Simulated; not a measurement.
Run report: MnAu, single-point calculation

The run: single-point calculation of MnAu (P4/mmm, 2 atoms in the cell). Method and program: DFT, r2SCAN, paw_fr, spin-orbit coupling, Ueff = 3 eV on Au d.

The structure derives from a Materials Project entry.

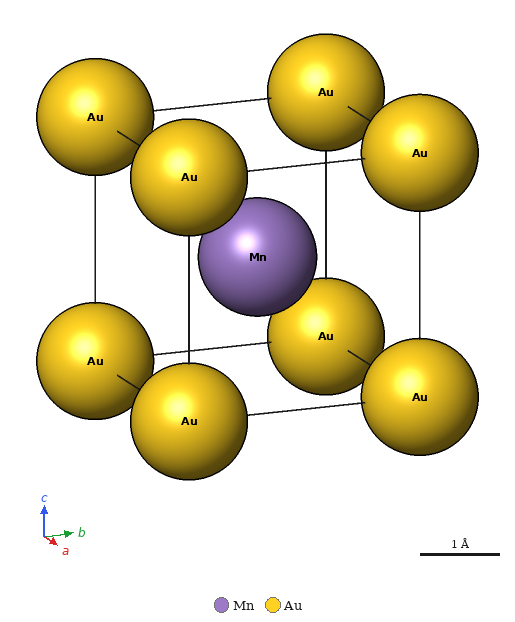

*The structure as given in the input (spheres-only view of the cell of the calculation, seen slightly off an axis).*

### Key numbers

| quantity | value |
| --- | --- |
| outcome | converged |
| space group (tolerance 0.01 Å) | P4/mmm (123) |
| electrons treated | 34 |
| free energy | −17041.6300 eV |
| Fermi energy | 17.563 eV |
| net moment of the cell | 4.39 μB |
| integrated absolute moment | 4.59 μB |
| pressure | 2.16 GPa |
| largest force (length of the vector) | under 0.001 eV/Å |
| hardware | 1 thread of an x86-64 CPU, shared host |
| wall time | 47 s |
| peak memory | 0.82 GiB |

### Remarks

Settings chosen away from the usual ones: kpoints.mp_grid.grid = [6, 6, 6], hamiltonian.pseudopotentials = {"kind": "paw_fr"}, magnetization = {"noncollinear": true, "spin_orbit": true}, hamiltonian.hubbard = {"sites": [{"species": "Au", "l": "d", "u_eff": 3.0}], "double_counting": "fll"}. These settings are looser than, or depart from, a standard set-up, so the numbers are not reference values for this system.

### Input file
```yaml
crystal:
  lattice:
    - [3.1918385768, 0.0, 0.0]
    - [0.0, 3.1918385768, 0.0]
    - [0.0, 0.0, 3.2398356507]
  atoms:
    - { symbol: Mn, position: [0.5, 0.5, 0.5], spin: 4.0, spin_axis: [0, 0, 1] }
    - { symbol: Au, position: [0.0, 0.0, 0.0] }
magnetization:
  noncollinear: true
  spin_orbit: true
kpoints:
  mp_grid: { grid: [6, 6, 6] }
scf:
  occupations: { method: fermi_dirac, width: 0.05 }
hamiltonian:
  xc: r2scan
  pseudopotentials: { kind: paw_fr }
  hubbard: { sites: [{ species: Au, l: d, u_eff: 3.0 }], double_counting: fll }
output:
  forces: true
  stress: true
  eigenvalues: true
  efg: { contact_densities: true }
```

Launch command:
```bash
dft run input.yaml --threads 1 --pin off --max-ram 3072MiB --backend cpu --events-out ev --progress --plain --runs-dir out
```

### What the program printed
```
Mn: projections on atomic orbitals take those of the free atom [Ne] 3s2 3p6 3d5 4s2, of charge +0.00 (hamiltonian.pseudopotentials.projection_atoms); the dataset's partial waves leave at most 9.1e-10 of an orbital's norm unspanned inside its sphere
Au: projections on atomic orbitals take those of the free atom [Kr 4d10 4f14] 5s2 5p6 5d10 6s1, of charge +0.00 (hamiltonian.pseudopotentials.projection_atoms); the dataset's partial waves leave at most 4.6e-6 of an orbital's norm unspanned inside its sphere
Engine: dft, x86_64-unknown-linux-gnu
Pseudopotentials: kind: paw_fr
Pseudopotential: Mn, paw_fr, valence charge 15, recommended cutoff 500 eV (meta_gga), Mn.paw#standard-fr
Pseudopotential: Au, paw_fr, valence charge 19, recommended cutoff 500 eV (meta_gga), Au.paw#standard-fr
Functional definition: r2SCAN
  parameter k0 = 0.174
  parameter k1 = 0.065
  parameter a1 = 4.9479
  exchange = r2scan_x(k0 = k0, k1 = k1, a1 = a1)
  correlation = r2scan_c
Crystal: 2 atoms, lattice volume = 33.007 Å³
Basis set: ecut = 500 eV, 839 PW (Γ), exchange–correlation on 96×96×96 points (64 copies of the dense FFT grid, shifted against one another)
Bands: 42, of which v1, the nominal top of the filled ones, is band 34 counted from 1 (33 counted from 0)
Symmetry: 8 space group operations + 8 with time reversal
Magnetic group: BNS 123.345 (UNI 1005), of the structure as read, at distance tolerance 3.2e-5 Å
k-points: 40 of 216 (time reversal used)
Projection manifold: j_resolved (fully-relativistic pseudo-atomic orbitals)
Non-local potential: Mn, projectors of the file, l = 0: 3, l = 1: 4, l = 2: 6, l = 3: 2
Non-local potential: Au, projectors of the file, l = 0: 3, l = 1: 4, l = 2: 4, l = 3: 2
PAW form: soft (Blöchl's): semilocal exchange-correlation on the pseudo side does not see the compensation charge
PAW frozen core: Mn, regenerated for the run's functional (the file was generated under x = pbe(κ = 0.804, μ = 0.2195149727645171), c = pbe(β = 0.06672455060314922))
PAW frozen core: Au, regenerated for the run's functional (the file was generated under x = pbe(κ = 0.804, μ = 0.2195149727645171), c = pbe(β = 0.06672455060314922))
PAW one-centre angular grid: Mn, 590 points (default); XC on 224 Gauss nodes
PAW one-centre angular grid: Au, 590 points (default); XC on 160 Gauss nodes
Initial density: superposition of atomic densities (chi_scale 0.1, normalization cell, long waves kept (reshape's long-wave potential 0.00 eV rms))
Starting moments: Σ|m| = 4 μB on 1 of 2 sites
Initial wavefunctions: pseudopotential atomic-orbital guess
Functional: x = r2scan, c = r2scan; τ floored in thin density (d = 2e-4 eV/Å³)
SCF iter   1: F=—  HF=-17051.274804 eV  |F-HF|=—  |Δ(HF+E_count)|=         —  Δρ=5.91e-1  dr2=1.56e2  dr2_τ=1.11e0  dr2_m=6.09e0  ethr=3.10e-3  |M|=1.89e0 ∫|m|=1.93e0 μB  |m|>n=0.0e0 m-floor=0.0e0 τ_xc=1.9e-31  β_m=1.00  ⟨swp⟩=8.8  Hψ=8091  notcnv=0  defer=1
preconditioner: auto → none  [metal: Δε(μ)=0.003 eV  Ē_g=6.527 eV  σ=0.050 eV  W_gap=0.01  n_scr=6 (ndim 8)  ℏωp=27.4 eV  f_vac=0.000  D(μ)=4.87/eV (n_scr^D=80)  sad-step TF]
SCF iter   2: F=—  HF=-17039.698842 eV  |F-HF|=—  |Δ(HF+E_count)|=    1.16e1  Δρ=2.79e-1  dr2=3.75e0  dr2_τ=7.32e-1  dr2_m=5.91e0  ethr=3.10e-3  |M|=3.73e0 ∫|m|=3.80e0 μB  |m|>n=0.0e0 m-floor=0.0e0 τ_xc=6.0e-3  β_m=1.00  ⟨swp⟩=4.0  Hψ=4469  notcnv=0  defer=25  κ⁻¹=1.0e0(r=1)
SCF iter   3: F=—  HF=-17040.471877 eV  |F-HF|=—  |Δ(HF+E_count)|=   7.73e-1  Δρ=5.80e-2  dr2=3.36e-1  dr2_τ=3.68e-2  dr2_m=2.54e-1  ethr=3.10e-3  |M|=4.12e0 ∫|m|=4.27e0 μB  |m|>n=0.0e0 m-floor=0.0e0 τ_xc=5.0e-3  β_m=1.00  ⟨swp⟩=3.9  Hψ=3846  notcnv=0  defer=43  κ⁻¹=6.6e-3(r=2)
SCF iter   4: F=—  HF=-17040.705146 eV  |F-HF|=—  |Δ(HF+E_count)|=   2.33e-1  Δρ=2.24e-2  dr2=7.50e-2  dr2_τ=4.33e-3  dr2_m=2.22e-2  ethr=9.88e-4  |M|=4.22e0 ∫|m|=4.39e0 μB  |m|>n=0.0e0 m-floor=0.0e0 τ_xc=4.6e-3  β_m=1.20  ⟨swp⟩=2.9  Hψ=3199  notcnv=0  defer=40
Mixer restart at iter 4: flushing history
spin-set hold released at iteration 4 (site moments contracting): the magnetisation degrees of freedom join the quasi-Newton model from the next iteration; the mixer history was flushed
SCF iter   5: F=—  HF=-17041.039307 eV  |F-HF|=—  |Δ(HF+E_count)|=   3.34e-1  Δρ=8.60e-3  dr2=8.27e-3  dr2_τ=6.54e-4  dr2_m=3.57e-3  ethr=2.21e-4  |M|=4.27e0 ∫|m|=4.46e0 μB  |m|>n=0.0e0 m-floor=0.0e0 τ_xc=4.1e-3  β_m=1.20  ⟨swp⟩=3.1  Hψ=3101  notcnv=0  defer=40  κ⁻¹=1.0e0(r=1)
SCF iter   6: F=—  HF=-17041.313135 eV  |F-HF|=—  |Δ(HF+E_count)|=   2.74e-1  Δρ=7.40e-3  dr2=7.87e-3  dr2_τ=2.90e-4  dr2_m=1.09e-3  ethr=2.43e-5  |M|=4.32e0 ∫|m|=4.50e0 μB  |m|>n=0.0e0 m-floor=0.0e0 τ_xc=3.5e-3  β_m=1.20  ⟨swp⟩=2.5  Hψ=3622  notcnv=0  defer=45  κ⁻¹=9.8e-2(r=2)
SCF iter   7: F=—  HF=-17041.549049 eV  |F-HF|=—  |Δ(HF+E_count)|=   2.36e-1  Δρ=2.78e-3  dr2=2.47e-3  dr2_τ=4.13e-5  dr2_m=1.55e-4  ethr=2.31e-5  |M|=4.37e0 ∫|m|=4.55e0 μB  |m|>n=0.0e0 m-floor=0.0e0 τ_xc=2.9e-3  β_m=1.20  ⟨swp⟩=2.5  Hψ=3314  notcnv=0  defer=45  κ⁻¹=7.4e-3(r=3)
SCF iter   8: F=—  HF=-17041.610444 eV  |F-HF|=—  |Δ(HF+E_count)|=   6.14e-2  Δρ=1.48e-3  dr2=9.46e-4  dr2_τ=1.13e-5  dr2_m=9.39e-6  ethr=7.28e-6  |M|=4.39e0 ∫|m|=4.57e0 μB  |m|>n=0.0e0 m-floor=0.0e0 τ_xc=2.7e-3  β_m=1.20  ⟨swp⟩=2.1  Hψ=3370  notcnv=0  defer=45  κ⁻¹=1.3e-3(r=4)
SCF iter   9: F=—  HF=-17041.628529 eV  |F-HF|=—  |Δ(HF+E_count)|=   1.81e-2  Δρ=8.93e-4  dr2=1.15e-4  dr2_τ=2.76e-6  dr2_m=6.03e-5  ethr=2.78e-6  |M|=4.39e0 ∫|m|=4.58e0 μB  |m|>n=0.0e0 m-floor=0.0e0 τ_xc=2.5e-3  β_m=1.20  ⟨swp⟩=2.1  Hψ=3276  notcnv=0  defer=45  κ⁻¹=3.7e-4(r=5)
SCF iter  10: F=—  HF=-17041.629605 eV  |F-HF|=—  |Δ(HF+E_count)|=   1.08e-3  Δρ=3.48e-4  dr2=2.71e-5  dr2_τ=5.70e-7  dr2_m=8.28e-7  ethr=3.39e-7  |M|=4.39e0 ∫|m|=4.58e0 μB  |m|>n=0.0e0 m-floor=0.0e0 τ_xc=2.4e-3  β_m=1.20  ⟨swp⟩=2.0  Hψ=3008  notcnv=0  defer=45  κ⁻¹=2.5e-4(r=6)
SCF iter  11: F=—  HF=-17041.629903 eV  |F-HF|=—  |Δ(HF+E_count)|=   2.98e-4  Δρ=1.72e-4  dr2=3.25e-6  dr2_τ=1.71e-7  dr2_m=9.82e-7  ethr=7.96e-8  |M|=4.39e0 ∫|m|=4.58e0 μB  |m|>n=0.0e0 m-floor=0.0e0 τ_xc=2.4e-3  β_m=1.20  ⟨swp⟩=2.0  Hψ=2948  notcnv=0  defer=45  κ⁻¹=1.6e-5(r=7)
SCF iter  12: F=—  HF=-17041.629983 eV  |F-HF|=—  |Δ(HF+E_count)|=   8.06e-5  Δρ=6.83e-5  dr2=3.92e-7  dr2_τ=3.10e-8  dr2_m=2.27e-8  ethr=9.56e-9  |M|=4.39e0 ∫|m|=4.58e0 μB  |m|>n=0.0e0 m-floor=0.0e0 τ_xc=2.3e-3  β_m=1.20  ⟨swp⟩=2.0  Hψ=2935  notcnv=0  defer=45  κ⁻¹=1.9e-6(r=8)
SCF iter  13: F=—  HF=-17041.630006 eV  |F-HF|=—  |Δ(HF+E_count)|=   2.24e-5  Δρ=4.03e-5  dr2=4.01e-8  dr2_τ=5.47e-9  dr2_m=1.23e-7  ethr=2.94e-10  |M|=4.39e0 ∫|m|=4.58e0 μB  |m|>n=0.0e0 m-floor=0.0e0 τ_xc=2.3e-3  β_m=1.20  ⟨swp⟩=10.7  Hψ=9285  notcnv=0  κ⁻¹=2.5e-6(r=8)
SCF iter  14: F=—  HF=-17041.630007 eV  |F-HF|=—  |Δ(HF+E_count)|=   1.22e-6  Δρ=1.10e-5  dr2=2.29e-8  dr2_τ=5.81e-10  dr2_m=5.36e-9  ethr=1.18e-10  |M|=4.39e0 ∫|m|=4.58e0 μB  |m|>n=0.0e0 m-floor=0.0e0 τ_xc=2.3e-3  β_m=1.20  ⟨swp⟩=5.4  Hψ=6939  notcnv=0  κ⁻¹=1.4e-6(r=8)
SCF iter  15: F=-17041.630007 eV  HF=-17041.630007 eV  |F-HF|=6.52e-9  |Δ(HF+E_count)|=   6.37e-9  Δρ=5.29e-6  dr2=5.53e-9  dr2_τ=1.05e-10  dr2_m=8.92e-10  ethr=6.74e-11  |M|=4.39e0 ∫|m|=4.58e0 μB  |m|>n=0.0e0 m-floor=0.0e0 τ_xc=2.3e-3  ⟨swp⟩=3.9  Hψ=4729  notcnv=0
SCF 1 converged in 15 iterations: F = -17041.630007 eV  dr2 = 5.53e-9
  greatest PAW one-centre occupation: 1.003 electrons in one spin orbital (limit 2), on the Au atom at site 1 (counted from 0), in its partial waves of l = 0
```

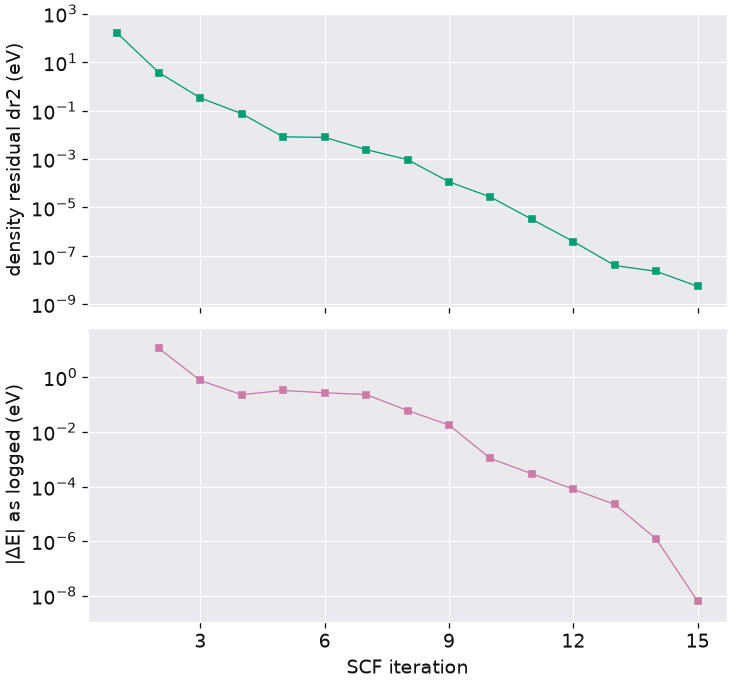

*Convergence of the self-consistent field: density residual dr2 and size of the energy change against the SCF iteration.*

The residual falls at every step.

```
SCF converged after 15 iterations
Stability not checked: this state was not tested for a lower state beside it, because the mixer in use, unlike msr1, does not test its closes by its own steps (another_mixer; see scf.mixing.algorithm and scf.lower_state_search)
Magnetization: |M| = 4.3926 μB,  M = (-0.0000, +0.0000, +4.3926) μB
Absolute magnetization: 4.5860 μB (∫|m|, with the PAW one-centre terms)
  site 0: m = (-0.0000, -0.0000, +4.2489) μB, |m| = 4.2489 μB  (R = 1.15 Å)
  site 1: m = (-0.0000, +0.0000, +0.0568) μB, |m| = 0.0568 μB  (R = 1.15 Å)
Free energy (F): -17041.630007 eV
Harris-Foulkes:  -17041.630007 eV  (|F-HF|=6.52e-9)
Internal energy: -17041.620807 eV  (E = F + TS)
E sigma→0 (E₀):  -17041.625407 eV
Entropy (-TS):   -0.009199 eV (-4.600 meV/atom)
Fermi energy:    17.563040 eV
--- Per-component energies (eV) ---
  E_band       = -537.166478
  E_kinetic    = 905.633724
  E_local      = -3713.764408  (includes V_loc(G=0)·N_el)
  E_nonlocal   = 313.092693
  E_hartree    = 1549.678658
  E_xc         = -326.987258
  E_vxc        = -467.804647  (∫ρ·V_xc dr)
  E_hubbard    = 0.341964  (on-site DFT+U / exact-exchange correction)
  E_vhub       = -13.963386  (the Hubbard potential's part of the band-sum identity)
  E_paw        = -11011.357806  (= ΣΔE_a)
  E_vpaw       = -692.253988  (= ΣTr[D̂ρ^β])
  E_aug_tail   = 0.000682  (compensation charges beyond the density's cutoff)
  E_vtau       = 32.537724  (kinetic-family band-sum trace: ∫τ·v_τ [+ j·A + Jᵃ·Aᵃ] dr)
  E_ewald      = -4757.782246
  E_core_change = -0.476811  (= ΣΔE_core)
  E_smearing   = -0.009199  (= −TS)
  E_closure    = 0.000000  (closes the sum)
  Σ components = -17041.630007   (vs F -17041.630007, Δ=0.00e0)
--- Hubbard shell moments (per corrected site; Tr N, ν in electrons; μ in μ_B) ---
  shell 0: Tr N=9.7649  μ_S=(-0.0000, -0.0000, +0.0987)  μ_L=(+0.0000, +0.0000, +0.0198)  μ=(-0.0000, +0.0000, +0.1185)  ν=0.0145 along (+0.000, +0.000, +1.000)
--- Forces (eV/Å), atoms counted from 1 ---
  atom   1  Mn     0.00000000     0.00000000     0.00000000
  atom   2  Au     0.00000000    -0.00000000     0.00000000
  max |Σ_I F_I| component: 1.13e-17 eV/Å
--- Stress (GPa, compression-positive) ---
        1.901144       0.000000       0.000000
        0.000000       1.901144       0.000000
        0.000000       0.000000       2.674259
  P = ⅓ Tr σ = 2.1588 GPa (21.588 kbar)
--- PAW observables at the nuclei: V_zz in 10²¹ V/m², potentials from the cell's mean, atoms counted from 1 ---
  atom   1  Mn V_zz =    +0.008595   η = 0.0000   by run symmetry: allowed
            electrostatic potential = -3038.110674 V   contact ρ = 87747.137803 e/Å³
  atom   2  Au V_zz =    -0.708909   η = 0.0000   by run symmetry: allowed
            electrostatic potential = -16542.559129 V   contact ρ = 13208552.792948 e/Å³
--- Band table (eV; the first three rows and the last of 40) ---
  k-point 0: bands = ["-90.2488", "-90.1583", "-68.0247", "-62.1158", "-53.2242", "-53.1876", "-36.9360", "-36.8967", "-36.8567", "-36.8121", "-35.9780", "-35.5626", "-35.0783", "-29.9608", "-29.5608", "-29.1970", "7.7685", "7.9982", "9.4722", "9.4899", "9.7155", "9.7179", "11.6348", "11.6613", "11.8223", "11.8816", "12.5009", "12.6266", "14.0462", "14.1265", "14.8373", "14.9169", "15.0261", "18.8672", "18.9428", "19.9730", "20.0313", "20.0631", "22.9775", "22.9938", "24.3403", "24.3847"]
  k-point 1: bands = ["-90.2488", "-90.1582", "-68.0244", "-62.1154", "-53.2252", "-53.1886", "-36.9341", "-36.9028", "-36.8636", "-36.8109", "-35.9787", "-35.5691", "-35.0796", "-29.9611", "-29.5685", "-29.1974", "8.2366", "8.4585", "9.5970", "9.7292", "9.7982", "9.9402", "11.6065", "11.7237", "11.7608", "11.7991", "12.5257", "12.5283", "13.8648", "14.1832", "14.5279", "14.6991", "14.7870", "18.6684", "18.7875", "19.4431", "19.6128", "19.9408", "20.9414", "21.9207", "24.5035", "25.1657"]
  k-point 2: bands = ["-90.2491", "-90.1585", "-68.0238", "-62.1147", "-53.2270", "-53.1903", "-36.9303", "-36.9146", "-36.8769", "-36.8086", "-35.9801", "-35.5821", "-35.0821", "-29.9616", "-29.5838", "-29.1982", "9.2134", "9.3076", "9.8710", "9.9603", "10.5208", "10.7093", "11.6073", "11.7432", "11.7943", "11.8225", "12.4728", "12.6014", "13.4379", "14.0240", "14.1522", "14.3094", "14.4962", "16.9755", "17.3960", "18.2549", "18.8556", "18.9948", "19.7585", "20.5859", "26.7624", "27.6863"]
  k-point 39: bands = ["-90.2464", "-90.1557", "-68.0203", "-62.1103", "-53.2366", "-53.2002", "-36.9755", "-36.9308", "-36.8924", "-36.8573", "-36.0051", "-35.5875", "-35.1092", "-29.9929", "-29.5887", "-29.2317", "9.6470", "9.6542", "9.7171", "9.7857", "10.5493", "10.6142", "12.9247", "12.9702", "13.0831", "13.0954", "13.1491", "13.2069", "13.2906", "14.5592", "14.5972", "16.1466", "16.3679", "16.6628", "20.4425", "20.4782", "20.7266", "20.9258", "22.2070", "22.7273", "22.9932", "23.2699"]
Occupation matrices written to [file]
```
